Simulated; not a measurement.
**SrCo2Si2: a trial structure relaxed**

Where does SrCo2Si2 go from the start given, structure listed in a database for this formula (I4/mmm, No. 139)?

Method: DFT PBEsol, scalar-relativistic, plane waves, PAW.

## 1. Starting point

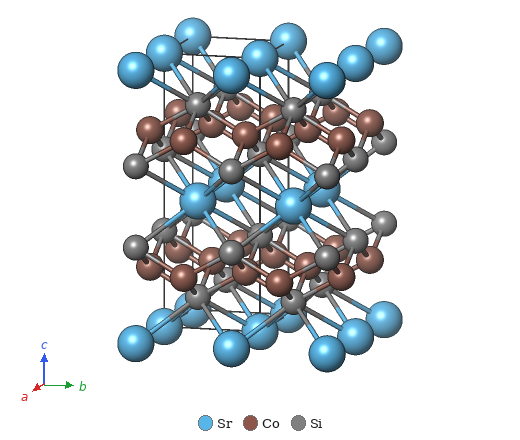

Start, viewed slightly off an axis; strontium blue, cobalt brown, silicon grey. 2×2×1 cells are drawn. Atoms on the faces are drawn again on the opposite ones. The cell drawn here is the conventional one.

Coordinates:

```
Sr Co Si
1.0
    -1.95286    1.95286    5.43442
     1.95286   -1.95286    5.43442
     1.95286    1.95286   -5.43442
Sr Co Si
1 2 2
Direct
  0.00000 0.00000 0.00000
  0.75000 0.25000 0.50000
  0.25000 0.75000 0.50000
  0.64892 0.64892 0.00000
  0.35108 0.35108 0.00000
```

## 2. Quick check of gap, pressure and forces

input.yaml reads:

```yaml
crystal:
  lattice:
    - [-1.95285765, 1.95285765, 5.43441636]
    - [1.95285765, -1.95285765, 5.43441636]
    - [1.95285765, 1.95285765, -5.43441636]
  atoms:
    - { symbol: Sr, position: [0.0, 0.0, 0.0] }
    - { symbol: Co, position: [0.75, 0.25, 0.5], spin: 3.0 }
    - { symbol: Co, position: [0.25, 0.75, 0.5], spin: 3.0 }
    - { symbol: Si, position: [0.64891887, 0.64891887, 0.0] }
    - { symbol: Si, position: [0.35108113, 0.35108113, 0.0] }
basis:
  ecutwfc: 420
kpoints:
  mp_grid: { grid: [6, 6, 6] }
hamiltonian:
  xc: pbesol
scf:
  occupations: { method: gaussian, width: 0.1 }
  lower_state_search: "off"
output:
  forces: true
  stress: true
  eigenvalues: true
  populations: true
magnetization:
  spin_polarized: true
```

Started as:

```console
$ dft run input.yaml --threads 1 --pin off --max-ram 2560MiB --backend cpu --events-out ev --progress --plain --runs-dir out
```

The program printed, shortened:

```text
Warning: RAYON_NUM_THREADS=1 ignored (pool sized by the plan → 1); use --threads N
[...]
Pseudopotentials: kind: paw
Pseudopotential: Sr, paw, valence charge 10, recommended cutoff 420 eV (normal), Sr.paw
Pseudopotential: Co, paw, valence charge 17, recommended cutoff 420 eV (normal), Co.paw
Pseudopotential: Si, paw, valence charge 4, recommended cutoff 420 eV (normal), Si.paw
Functional definition: PBEsol
[...]
Crystal: 5 atoms, lattice volume = 82.900 Å³
Basis set: ecut = 420 eV, 1647 PW (Γ), FFT grids on a1+a3, a2+a3, a3, exchange–correlation on 54×54×90 points (8 copies of the dense FFT grid, shifted against one another)
Bands: 35, of which v1, the nominal top of the filled ones, is band 26 counted from 1 (25 counted from 0)
Symmetry: 16 space group operations
Space group: I4/mmm (ITA 139), of the structure as read, at distance tolerance 4.4e-5 Å
[...]
WARN: the starting moments were not kept: the SCF closed with an absolute magnetisation of 7.0e-6 μB, where they sum to 6 μB in size (2 sites). That is at most 0.1 of that sum. Measured as dr2_m measures the in/out step, that magnetisation stands 2.5e-11 eV from none, at or under the [...]
E sigma→0 (E₀):  -14924.066068 eV
Entropy (-TS):   -0.010307 eV (-2.061 meV/atom)
Fermi energy:    11.583020 eV
[...]
--- Forces (eV/Å), atoms counted from 1 ---
  atom   1  Sr     0.00000000     0.00000000     0.00000000
  atom   2  Co     0.00000000    -0.00000000     0.00000000
  atom   3  Co     0.00000000    -0.00000000     0.00000000
  atom   4  Si     0.00000000     0.00000000    -0.18665824
  atom   5  Si     0.00000000    -0.00000000     0.18665824
[...]
--- Stress (GPa, compression-positive) ---
       -2.035641       0.000000      -0.000000
        0.000000      -2.035641       0.000000
        0.000000       0.000000      -2.189149
  P = ⅓ Tr σ = -2.0868 GPa (-20.868 kbar)
--- Band table (eV; the first three rows and the last of 60) ---
[...]
--- Löwdin populations: 5 sites ---
  site symbol       q [e]    m [muB]
     0     Sr      8.3958    -0.0000
     1     Co     16.6767     0.0000
     2     Co     16.6767     0.0000
     3     Si      4.7024    -0.0000
     4     Si      4.7024    -0.0000
  spilling = 0.016268 (of n_electrons = 52.000000)
```

It took 6.5 s on 1 thread of AMD EPYC 9R45 (Zen 5), shared host; peak memory 0.49 GiB.

Site by site:

| atom | Löwdin electrons |
| --- | --- |
| Sr1 | 8.40 |
| Co2 | 16.68 |
| Co3 | 16.68 |
| Si4 | 4.70 |
| Si5 | 4.70 |

The Löwdin counts miss 0.85 of the 52 electrons, which the atomic orbitals do not span, so they are no charges.

From the probe: pressure -2.1 GPa, largest force 0.19 eV/Å, gap on this mesh none (metal). By this gap the next run takes a mesh of 14×14×14.

(Continued in part 2 of 3.)
